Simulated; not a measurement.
# SiO2 (quintet): wave-function methods side by side, cc-pVDZ

How much of the correlation energy of SiO2 (quintet) does each wave-function method recover here?

The runs use an electronic-structure code, Gaussian basis; cc-pVDZ, core rule «outside noble gas», up to 7 orbitals frozen.

The runs, in order: UHF; CCSD(T) on ROHF; CCSD(T) on UHF; BCCD(T) on ROHF; CISD as a restricted active space (open shells left free, so some higher excitations enter); CCSDT(Q) on ROHF; CCSDT(Q) on UHF; CASSCF and MRCISD+Q, 12 electrons in 10 orbitals; CASSCF and MRCISD+Q(relaxed), 12 electrons in 10 orbitals; CASSCF and NEVPT2, 12 electrons in 10 orbitals.

35 further runs of the same task are left out: 12 for a known fault of the program, 7 that didn't finish, 16 set aside as unsound or not needed. Runs told in other sessions of the task aren't counted.

### 1 The system

The geometry is a PBE0/def2-TZVP stationary point (not a proven minimum) of the parent state, kept for this charge and spin.

3 atoms, charge 0, spin multiplicity 5.

Atoms are counted from 1 here; the program's logs count them from 0.

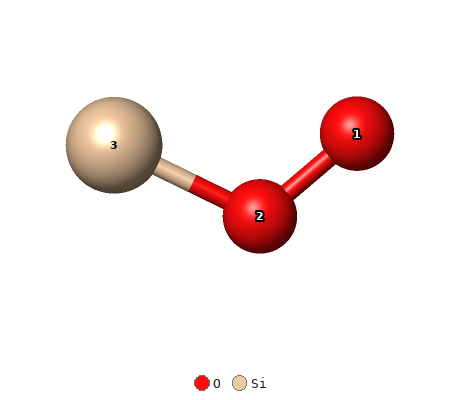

The structure; oxygen red, silicon light orange; atoms are numbered from 1 in the order of the file.

Geometry (Å):

```xyz
3
charge 0, multiplicity 5
O     0.0000   -0.3459    1.4558
O     0.0000    0.5646    0.4684
Si    0.0000   -0.1246   -1.0962
```

In the tables R marks a restricted open-shell determinant and U an unrestricted one; 'valence' is the active space of 12 electrons in 10 orbitals; energies count from the table's Hartree-Fock row.

### 2 UHF

Contents of in.yaml:

```yaml
crystal:
  periodic: [false, false, false]
  atoms:
    - {symbol: O, position_ang: [0.000000, -0.345870, 1.455845]}
    - {symbol: O, position_ang: [0.000000, 0.564635, 0.468388]}
    - {symbol: Si, position_ang: [0.000000, -0.124623, -1.096174]}
basis:
  gaussian: {orbitals: cc-pVDZ}
magnetization: {spin_polarized: true, initial_magnetization: 4}
hamiltonian: {xc: hf}
output: {orbitals: {seedname: orbitals}}
```

The run is started by

```console
$ dft run in.yaml --threads 1 --pin off --events-out ev --progress --plain --max-ram 2393MiB
```

The program printed:

```text
Functional definition: HF
  name "HF"
  cite "Fock, Z. Phys. 61, 126 (1930) doi:10.1007/BF01340294"
  parent pbe
  exchange = exact_x
  correlation = 0
450 factors; integrals over basis functions are off by at most 8.4e-4 eV
mean field evaluation 1: about -11926.8075 eV, gradient 1.5e1 eV
mean field evaluation 2: about -11926.9096 eV, gradient 1.5e1 eV
mean field evaluation 4: about -11928.3279 eV, gradient 4.4e0 eV
mean field evaluation 8: about -11928.6296 eV, gradient 8.5e-1 eV
mean field evaluation 16: about -11928.6907 eV, gradient 1.2e-1 eV
mean field evaluation 32: about -11928.6942 eV, gradient 6.8e-4 eV
mean field evaluation 64: about -11910.1671 eV, gradient 6.9e1 eV
mean field evaluation 96: about -11921.2364 eV, gradient 1.9e1 eV
mean field evaluation 128: about -11929.9575 eV, gradient 4.1e-4 eV
mean field evaluation 160: about -11929.8150 eV, gradient 2.7e0 eV
mean field evaluation 192: about -11922.2344 eV, gradient 8.2e0 eV
mean field evaluation 224: about -11929.5924 eV, gradient 8.2e-1 eV
mean field evaluation 256: about -11928.6931 eV, gradient 1.2e-1 eV
mean field -11929.95747760 eV, -438.4178508861 hartree, gradient 1.6e-5 eV, S^2 6.015893; 5 other end points of the search recorded, 0 dependent functions left out
reference -11929.95747760 eV, -438.4178508861 hartree; 17, 13 occupied and 29, 33 virtual orbitals, 450 factors
Total energy: -11929.95747760 eV, -438.4178508861 hartree
```

It took 1.9 s on 1 thread of Arm Neoverse V1, shared host.

From the report: ⟨S²⟩ of the determinant 6.016 (pure quintet: 6.00).

### 3 CCSD(T) on ROHF

Changes to in.yaml since step 2:

```diff
@@ -8,4 +8,3 @@
   gaussian: {orbitals: cc-pVDZ}
-magnetization: {spin_polarized: true, initial_magnetization: 4}
-hamiltonian: {xc: hf}
-output: {orbitals: {seedname: orbitals}}
+magnetization: {spin_polarized: false, initial_magnetization: 4}
+correlation: {method: ccsd_t, electrons: outside_noble_gas}
```

Same command.

The program printed, shortened:

```text
Functional definition: HF
  name "HF"
  cite "Fock, Z. Phys. 61, 126 (1930) doi:10.1007/BF01340294"
  parent pbe
[...]
450 factors; integrals over basis functions are off by at most 8.4e-4 eV
[...]
mean field -11929.75078083 eV, -438.4102549198 hartree, gradient 3.0e-6 eV, S^2 6.000000; 12 other end points of the search recorded, 0 dependent functions left out
[...]
determinant -11929.75078083 eV, -438.4102549198 hartree, with singles and doubles -11940.66482290 eV, -438.8113385681 hartree
determinant -11929.42101380 eV, -438.3981362051 hartree, with singles and doubles -11939.97810574 eV, -438.7861021781 hartree
determinant -11928.03757785 eV, -438.3472958717 hartree, with singles and doubles -11940.36529354 eV, -438.8003310674 hartree
determinant -11927.97324348 eV, -438.3449316272 hartree, with singles and doubles -11940.42390715 eV, -438.8024850777 hartree
determinant -11929.75078083 eV, -438.4102549198 hartree, with singles and doubles -11940.75820567 eV, -438.8147703218 hartree
determinant -11928.03757785 eV, -438.3472958717 hartree, with singles and doubles -11940.53201591 eV, -438.8064580013 hartree
determinant -11927.97324348 eV, -438.3449316272 hartree, with singles and doubles -11940.58427897 eV, -438.8083786335 hartree
[...]
7 core orbitals not correlated: weight in the atoms' cores, before any rotation towards them, 1.000 or more for the frozen orbitals, at most 0.000 for the correlated occupied ones
reference -11929.75078083 eV, -438.4102549198 hartree; 10, 6 occupied and 29, 33 virtual orbitals, 450 factors
second order -10.09059032 eV of doubles, -0.12675166 eV of singles
cycle   1  -11.00741938 eV  change    5.5e-6 eV  update   3.5e-6
perturbative correction -0.41898420 eV, -0.0153973854 hartree
Total energy: -11941.17718440 eV, -438.8301675062 hartree
```

It took 11 s on 1 thread of Arm Neoverse V1, shared host.

From the report: correlation -11.4264 eV; T1 0.076; largest double amplitude 0.07.

### 4 CCSD(T) on UHF

Changes to in.yaml since step 3:

```diff
@@ -8,3 +8,3 @@
   gaussian: {orbitals: cc-pVDZ}
-magnetization: {spin_polarized: false, initial_magnetization: 4}
+magnetization: {spin_polarized: true, initial_magnetization: 4}
 correlation: {method: ccsd_t, electrons: outside_noble_gas}
```

The command is unchanged.

The program printed, shortened:

```text
Functional definition: HF
  name "HF"
  cite "Fock, Z. Phys. 61, 126 (1930) doi:10.1007/BF01340294"
  parent pbe
[...]
450 factors; integrals over basis functions are off by at most 8.4e-4 eV
[...]
mean field -11929.95747760 eV, -438.4178508861 hartree, gradient 3.7e-6 eV, S^2 6.015893; 13 other end points of the search recorded, 0 dependent functions left out
determinant -11929.95747760 eV, -438.4178508861 hartree, with singles and doubles -11940.68661717 eV, -438.8121394929 hartree
determinant -11929.60009449 eV, -438.4047172991 hartree, with singles and doubles -11939.98296495 eV, -438.7862807507 hartree
determinant -11928.69418446 eV, -438.3714257195 hartree, with singles and doubles -11940.48253607 eV, -438.8046396508 hartree
determinant -11928.65584956 eV, -438.3700169381 hartree, with singles and doubles -11940.65625554 eV, -438.8110237235 hartree
[...]
determinant -11926.48791156 eV, -438.2903466861 hartree, with singles and doubles -11936.51904380 eV, -438.6589839966 hartree
determinant -11929.95747760 eV, -438.4178508861 hartree, with singles and doubles -11940.77165819 eV, -438.8152646927 hartree
determinant -11928.69418446 eV, -438.3714257195 hartree, with singles and doubles -11940.64152870 eV, -438.8104825223 hartree
determinant -11928.65584956 eV, -438.3700169381 hartree, with singles and doubles -11940.72682432 eV, -438.8136170786 hartree
7 core orbitals not correlated: weight in the atoms' cores, before any rotation towards them, 1.000 or more for the frozen orbitals, at most 0.000 for the correlated occupied ones
reference -11929.95747760 eV, -438.4178508861 hartree; 10, 6 occupied and 29, 33 virtual orbitals, 450 factors
second order -10.01943318 eV of doubles, -0.00000000 eV of singles
cycle   1  -10.81417536 eV  change    5.2e-6 eV  update   3.4e-6
perturbative correction -0.41330581 eV, -0.0151887084 hartree
Total energy: -11941.18495877 eV, -438.8304532089 hartree
```

Run time: 12 s. Hardware: 1 thread of Arm Neoverse V1, shared host.

From the report: ⟨S²⟩ of the determinant 6.016 (pure quintet: 6.00); correlation -11.2275 eV; T1 0.071; largest double amplitude 0.07.

### 5 BCCD(T) on ROHF

Changes to in.yaml since step 4:

```diff
@@ -8,3 +8,3 @@
   gaussian: {orbitals: cc-pVDZ}
-magnetization: {spin_polarized: true, initial_magnetization: 4}
-correlation: {method: ccsd_t, electrons: outside_noble_gas}
+magnetization: {spin_polarized: false, initial_magnetization: 4}
+correlation: {method: bccd_t, electrons: outside_noble_gas}
```

Launched as before.

The program printed, shortened:

```text
Functional definition: HF
  name "HF"
  cite "Fock, Z. Phys. 61, 126 (1930) doi:10.1007/BF01340294"
  parent pbe
[...]
450 factors; integrals over basis functions are off by at most 8.4e-4 eV
[...]
mean field -11929.75078083 eV, -438.4102549198 hartree, gradient 3.0e-6 eV, S^2 6.000000; 12 other end points of the search recorded, 0 dependent functions left out
[...]
determinant -11929.75078083 eV, -438.4102549198 hartree, with singles and doubles -11940.66482290 eV, -438.8113385681 hartree
determinant -11929.42101380 eV, -438.3981362051 hartree, with singles and doubles -11939.97810574 eV, -438.7861021781 hartree
determinant -11928.03757785 eV, -438.3472958717 hartree, with singles and doubles -11940.36529354 eV, -438.8003310674 hartree
determinant -11927.97324348 eV, -438.3449316272 hartree, with singles and doubles -11940.42390715 eV, -438.8024850777 hartree
determinant -11929.75078083 eV, -438.4102549198 hartree, with singles and doubles -11940.75820567 eV, -438.8147703218 hartree
determinant -11928.03757785 eV, -438.3472958717 hartree, with singles and doubles -11940.53201591 eV, -438.8064580013 hartree
determinant -11927.97324348 eV, -438.3449316272 hartree, with singles and doubles -11940.58427897 eV, -438.8083786335 hartree
[...]
7 core orbitals not correlated: weight in the atoms' cores, before any rotation towards them, 1.000 or more for the frozen orbitals, at most 0.000 for the correlated occupied ones
reference -11929.75078083 eV, -438.4102549198 hartree; 10, 6 occupied and 29, 33 virtual orbitals, 450 factors
second order -10.09059032 eV of doubles, -0.12675166 eV of singles
cycle   1  -10.91489497 eV  change    9.3e-2 eV  update   6.6e-2
[...]
cycle  19  -10.97637477 eV  change   -2.6e-6 eV  update   4.8e-6
perturbative correction -0.51561225 eV, -0.0189484008 hartree
Total energy: -11941.24276785 eV, -438.8325776535 hartree
```

Run time: 12 s. Hardware: 1 thread of Arm Neoverse V1, shared host.

From the report: correlation -11.4920 eV; largest double amplitude 0.07.

### 6 CISD as a restricted active space (open shells left free, so some higher excitations enter)

Changes to in.yaml since step 5:

```diff
@@ -9,2 +9,2 @@
 magnetization: {spin_polarized: false, initial_magnetization: 4}
-correlation: {method: bccd_t, electrons: outside_noble_gas}
+correlation: {active_space: {ras: {orbitals: [6, 4, 29], electrons: 16, max_holes: 2, max_particles: 2}, fixed_orbitals: true}}
```

Launched as before.

The program printed:

```text
Functional definition: HF
  name "HF"
  cite "Fock, Z. Phys. 61, 126 (1930) doi:10.1007/BF01340294"
  parent pbe
  exchange = exact_x
  correlation = 0
450 factors; integrals over basis functions are off by at most 8.4e-4 eV
mean field evaluation 1: about -11926.5614 eV, gradient 2.0e1 eV
mean field evaluation 2: about -11926.6435 eV, gradient 2.0e1 eV
mean field evaluation 4: about -11928.2308 eV, gradient 5.2e0 eV
mean field evaluation 8: about -11929.5722 eV, gradient 4.4e0 eV
mean field evaluation 16: about -11929.7504 eV, gradient 1.8e-1 eV
mean field evaluation 32: about -11928.0375 eV, gradient 4.5e-2 eV
mean field evaluation 64: about -11929.4492 eV, gradient 4.6e-1 eV
mean field evaluation 96: about -11928.0189 eV, gradient 2.6e-1 eV
mean field -11929.75078083 eV, -438.4102549198 hartree, gradient 3.0e-6 eV, S^2 6.000000; 11 other end points of the search recorded, 0 dependent functions left out
reference -11929.75078083 eV, -438.4102549198 hartree; 17, 13 occupied and 29, 33 virtual orbitals, 450 factors
state -11939.64387075 eV, -438.7738192689 hartree
Total energy: -11939.64387075 eV, -438.7738192689 hartree
```

Wall time 28 s (1 thread of Arm Neoverse V1, shared host).

From the report: 405,621 determinants.

### 7 CCSDT(Q) on ROHF

Changes to in.yaml since step 6:

```diff
@@ -9,2 +9,2 @@
 magnetization: {spin_polarized: false, initial_magnetization: 4}
-correlation: {active_space: {ras: {orbitals: [6, 4, 29], electrons: 16, max_holes: 2, max_particles: 2}, fixed_orbitals: true}}
+correlation: {method: ccsdt_q, electrons: outside_noble_gas}
```

Launched as before.

The program printed, shortened:

```text
Functional definition: HF
  name "HF"
  cite "Fock, Z. Phys. 61, 126 (1930) doi:10.1007/BF01340294"
  parent pbe
[...]
814 factors; integrals over basis functions are off by at most 1.7e-7 eV
[...]
mean field -11929.75091917 eV, -438.4102600039 hartree, gradient 1.5e-6 eV, S^2 6.000000; 12 other end points of the search recorded, 0 dependent functions left out
[...]
determinant -11929.75091917 eV, -438.4102600039 hartree, with singles and doubles -11940.66496568 eV, -438.8113438153 hartree
determinant -11929.42115319 eV, -438.3981413277 hartree, with singles and doubles -11939.97824925 eV, -438.7861074522 hartree
determinant -11928.03771777 eV, -438.3473010136 hartree, with singles and doubles -11940.36545450 eV, -438.8003369825 hartree
determinant -11927.97338382 eV, -438.3449367847 hartree, with singles and doubles -11940.42406783 eV, -438.8024909827 hartree
determinant -11929.75091917 eV, -438.4102600039 hartree, with singles and doubles -11940.75835173 eV, -438.8147756893 hartree
determinant -11928.03771777 eV, -438.3473010136 hartree, with singles and doubles -11940.53217230 eV, -438.8064637485 hartree
determinant -11927.97338382 eV, -438.3449367847 hartree, with singles and doubles -11940.58443398 eV, -438.8083843299 hartree
[...]
7 core orbitals not correlated: weight in the atoms' cores, before any rotation towards them, 1.000 or more for the frozen orbitals, at most 0.000 for the correlated occupied ones
reference -11929.75091917 eV, -438.4102600039 hartree; 10, 6 occupied and 29, 33 virtual orbitals, 814 factors
second order -10.09061493 eV of doubles, -0.12675106 eV of singles
cycle   1  -10.26385143 eV  change   -4.4e-2 eV  update   1.2e-1
[...]
cycle  26  -11.53613462 eV  change   -8.5e-7 eV  update   1.6e-6
perturbative correction -0.07749962 eV, -0.0028480586 hartree
Total energy: -11941.36455341 eV, -438.8370531901 hartree
```

It took 91 s on 1 thread of Arm Neoverse V1, shared host; peak memory 0.96 GiB.

From the report: correlation -11.6136 eV; T1 0.108; largest double amplitude 0.15.

(Continued in part 2 of 2.)
